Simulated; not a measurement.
# Run report: C3HSi3, geometry relaxation (part 1 of 3)

- system: C3HSi3 (slab, 7 atoms in the cell)
- method: DFT PBE, scalar-relativistic, plane waves, PAW, PAW set soft_1, spin-polarised

The structure derives from an entry of the Crystallography Open Database. The input holds or restrains some coordinates. Forces given for the steps count only the free coordinates. Figures and captions count atoms from 1; the log counts them from 0 in places.

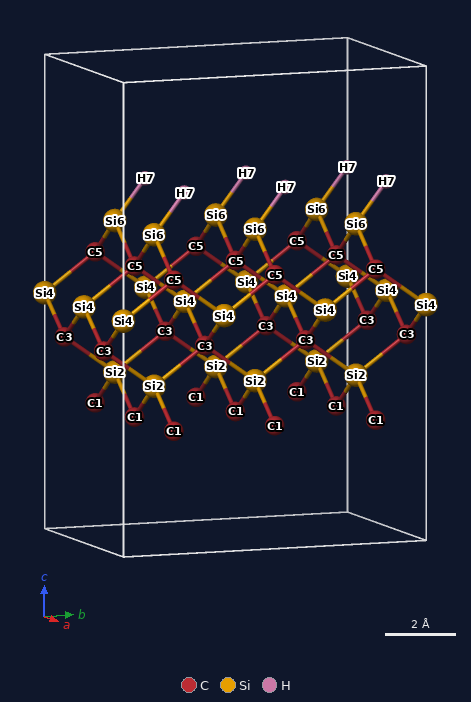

*The input geometry (ball-and-stick view of the 2 × 3 repeat of the cell, with the vacuum cut short, seen slightly off an axis; atoms are numbered from 1 in the order of the input). An atom can appear more than once, as a periodic image.*

Near neighbours in the periodic cell (some may lie outside the picture): C has 2 Si at 1.90 Å; Si has 4 C at 1.88 to 1.90 Å; C has 4 Si at 1.88 to 1.91 Å; Si has 2 C at 1.91 Å and 1 H at 1.50 Å; H has 1 Si at 1.50 Å.

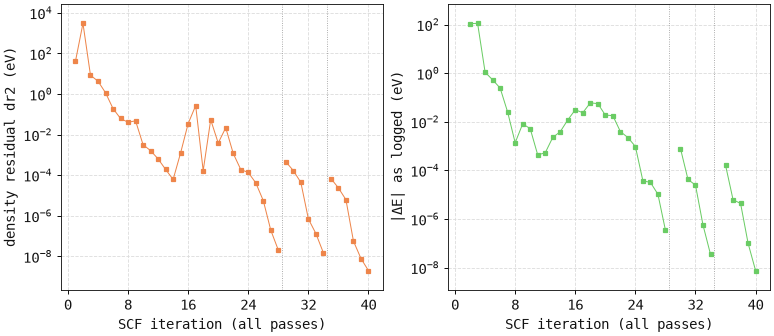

*Convergence of the self-consistent field: density residual dr2 and size of the energy change against the SCF iteration. The dotted lines part the SCF passes of the relaxation: geometry steps, rejected trials and re-solves on a re-selected basis.*

The passes take 28, 6 and 6 iterations.

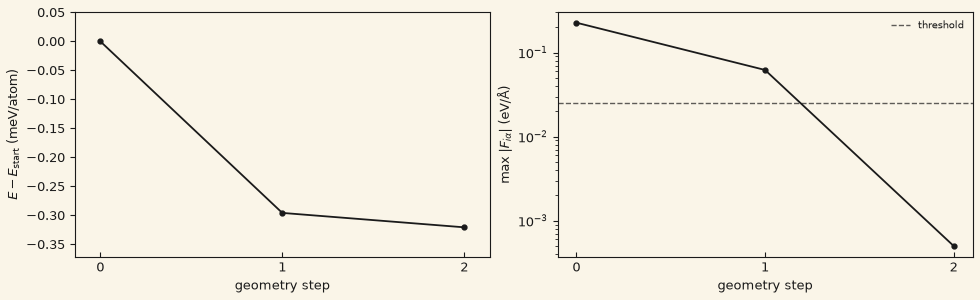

*Progress of the restrained relaxation, step by step (the first geometry is step 0 here and step 1 in the log).*

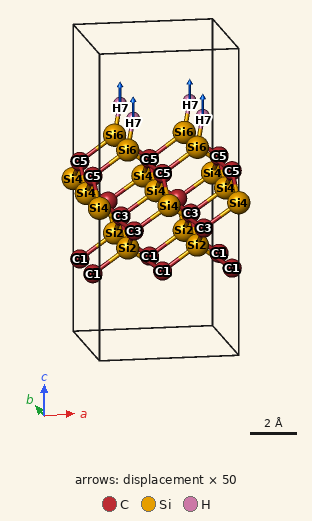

*The starting structure with the displacements as blue arrows, magnified 50 times (ball-and-stick view of the 2 × 2 repeat of the cell, with the vacuum cut short, seen slightly off an axis).*

The largest move is that of H7, 0.020 Å. Si and C stay in place. The cell stays as it was. Among the contacts that change: Si6–H7 1.503 → 1.519 Å. After 2 geometry steps the energy has fallen by 0.3 meV per atom. Largest force component: 0.23 eV/Å at the start, 0.0005 eV/Å at the end. (Atoms are counted from 1 in the order of the input.)

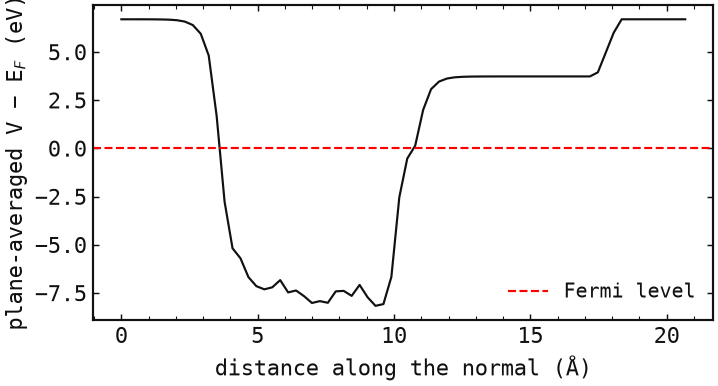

*Plane average of the electrostatic potential energy of an electron across the cell, from the Fermi level.*

The vacuum level lies 3.73 eV above the Fermi level on the upper side and 6.70 eV on the lower.

The input that produced these results follows, with the program's output.

Input file
```yaml
crystal:
  lattice:
    - [3.0967389913, 0.0, 0.0]
    - [0.0, 3.0967389913, 0.0]
    - [0.0, 0.0, 20.9699134748]
  atoms:
    - { symbol: C, position: [0.0, 0.5, 0.1907494757] }
    - { symbol: Si, position: [0.5, 0.5, 0.242960591] }
    - { symbol: C, position: [0.5, 0.0, 0.2951717063] }
    - { symbol: Si, position: [0.0, 0.0, 0.3461922366] }
    - { symbol: C, position: [0.0, 0.5, 0.3986724473] }
    - { symbol: Si, position: [0.5, 0.5, 0.4515952575] }
    - { symbol: H, position: [0.625, 0.75, 0.5101852839], spin: 1.0 }
basis:
  ecutwfc: 420
kpoints:
  mp_grid: { grid: [9, 9, 1] }
hamiltonian:
  xc: pbe
  pseudopotentials: { kind: paw, paw: { folder: soft_1 } }
scf:
  occupations: { method: gaussian, width: 0.05 }
output:
  forces: true
  eigenvalues: true
  populations: true
magnetization:
  spin_polarized: true
relax:
  adjacent_minimum: "off"
  f_tol: 0.025
  max_steps: 16
  constraints: [{ sites: [0, 1, 2, 3, 4, 5] }, { sites: [6], fix: xy }]
efield:
  axis: 3
  dipole_correction: true
  ramp_width: 0.04
```

Command:
```bash
dft run input.yaml --threads 1 --pin off --max-ram 3072MiB --backend cpu --events-out ev --progress --plain --runs-dir out
```

The program's output
```
Engine: dft, aarch64-unknown-linux-gnu
Pseudopotentials: kind: paw
Pseudopotential: C, paw, valence charge 4, recommended cutoff 420 eV (normal), [file]
Pseudopotential: Si, paw, valence charge 4, recommended cutoff 420 eV (normal), [file]
Pseudopotential: H, paw, valence charge 1, recommended cutoff 420 eV (normal), [file]
Functional definition: PBE
  parameter kappa = 0.804
  parameter beta = 0.06672455060314922
  exchange = pbe_x(kappa = kappa, mu = beta*pi^2/3)
  correlation = pbe_c(beta = beta)
Crystal: 7 atoms, lattice volume = 201.097 Å³
Basis set: ecut = 420 eV, 3975 PW (Γ), exchange–correlation on 48×48×288 points (8 copies of the dense FFT grid, shifted against one another)
Bands: 20, of which v1, the nominal top of the filled ones, is band 13 counted from 1 (12 counted from 0)
Symmetry: 1 space group operations
k-points: 41 of 81 (time reversal used)
Non-local potential: C, projectors of the file, l = 0: 2, l = 1: 2, l = 2: 1
Non-local potential: Si, projectors of the file, l = 0: 2, l = 1: 2, l = 2: 1
Non-local potential: H, projectors of the file, l = 0: 2, l = 1: 1
PAW form: soft (Blöchl's): semilocal exchange-correlation on the pseudo side does not see the compensation charge
PAW one-centre angular grid: C, 110 points (default); XC on 64 Gauss nodes
PAW one-centre angular grid: Si, 110 points (default); XC on 64 Gauss nodes
PAW one-centre angular grid: H, 110 points (default); XC on 64 Gauss nodes
Initial density: superposition of atomic densities (neutral atoms: chi_scale 0, normalization atom)
Starting moments: Σ|m| = 1 μB on 1 of 7 sites
Initial wavefunctions: pseudopotential atomic-orbital guess
Functional: x = pbe(κ = 0.804, μ = 0.2195149727645171), c = pbe(β = 0.06672455060314922)
```

The PBE relaxation behind this (7 atoms in its input) took 3.7 min of wall time on one thread of Arm Neoverse V2, with a peak memory of 0.58 GiB. The host was shared, and the program was a development build.
